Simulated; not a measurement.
GaP

The calculation's input:

```
crystal:
  lattice:
    - [0.0, -2.5290772416, -2.8146182205]
    - [0.0, 2.5290772416, -2.8146182205]
    - [5.6292364411, 0.0, 0.0]
  atoms:
    - { symbol: Ga, position: [0.5, 0.5, 0.5] }
    - { symbol: Ga, position: [0.0, 0.0, 0.0] }
    - { symbol: P, position: [0.0, 0.5, 0.25] }
    - { symbol: P, position: [0.5, 0.0, 0.75] }
basis:
  ecutwfc: 420
kpoints:
  mp_grid: { grid: [8, 8, 6] }
hamiltonian:
  xc: pbesol
  pseudopotentials: { kind: paw, paw: { folder: soft_1 } }
scf:
  occupations: { method: gaussian, width: 0.05 }
output:
  forces: true
  stress: true
  eigenvalues: true
  write_density: true
  write_potential: true
  elf: true
  volumetric_format: npy
```

Run with:

```sh
dft run input.yaml --threads 1 --pin off --max-ram 2048MiB --backend cpu --events-out ev --progress --plain --runs-dir out
```

Space group I-4m2; changed on purpose from its base cell (mode 4 frozen in at +0.000 Å, strain +e along z and -e/2 along x and y -0.0700); PAW files of the earlier set (soft_1).

These are results of DFT PBEsol, scalar-relativistic, plane waves, PAW, not measurements.

Core electrons are frozen (PAW), and the valence fields are smoothed inside the atomic spheres.

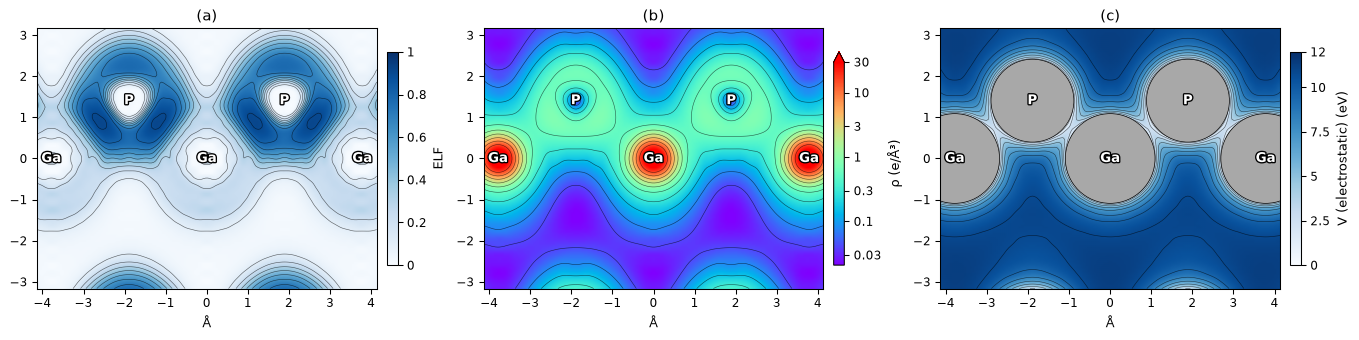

Figure 1. (a) electron localisation function; (b) valence charge density (pseudo); (c) electrostatic potential energy of an electron on the (100) plane of the calculation cell. Grey discs cover the atomic cores in the potential map.

Q: What do the fields say about this system?

A: The plane passes through Ga and P nuclei. Ga–P (2.36 Å): the density is about 0.55 e/Å³ at the midpoint; the ELF peaks at about 0.90 in the valence shell of P, 0.9 Å from its nucleus, and is about 0.75 at the midpoint. Between the atoms the lowest density in this plane is 0.02 e/Å³. Outside the cores the potential energy rises away from the atoms and is highest about 2.3 Å from the nearest atoms; its zero is arbitrary.

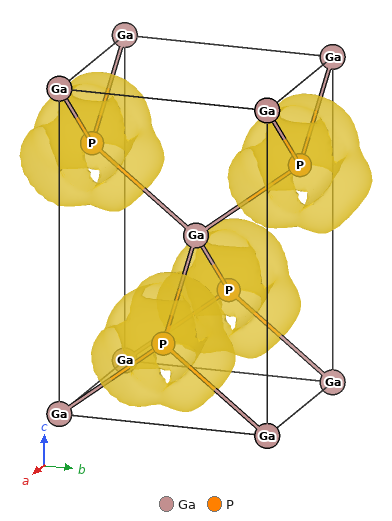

Figure 2. Isosurface of the electron localisation function at 0.75 (yellow), seen slightly off an axis. Only the valence region is drawn (cores and ρ < 0.01 e/Å³ removed). Sticks mark near contacts.

Q: Identify the bonds, lone pairs and shells in this picture.

A: The surface consists of two regions on P in which the atom's valence shell and bonds are merged, counted in one cell of 4 atoms. Regions shared between cells count once.

Q: Does the calculation make it a metal, or give it a gap?

A: It is gapped, with a Kohn–Sham gap of 0.53 eV on the k-point mesh, an upper bound to the gap of this method.

Run time: the PBEsol single point behind this (4 atoms in its input) took 37 s (wall time) on one thread of Arm Neoverse N1, with a peak memory of 0.37 GiB. The host was shared with other jobs. The program was a development build.
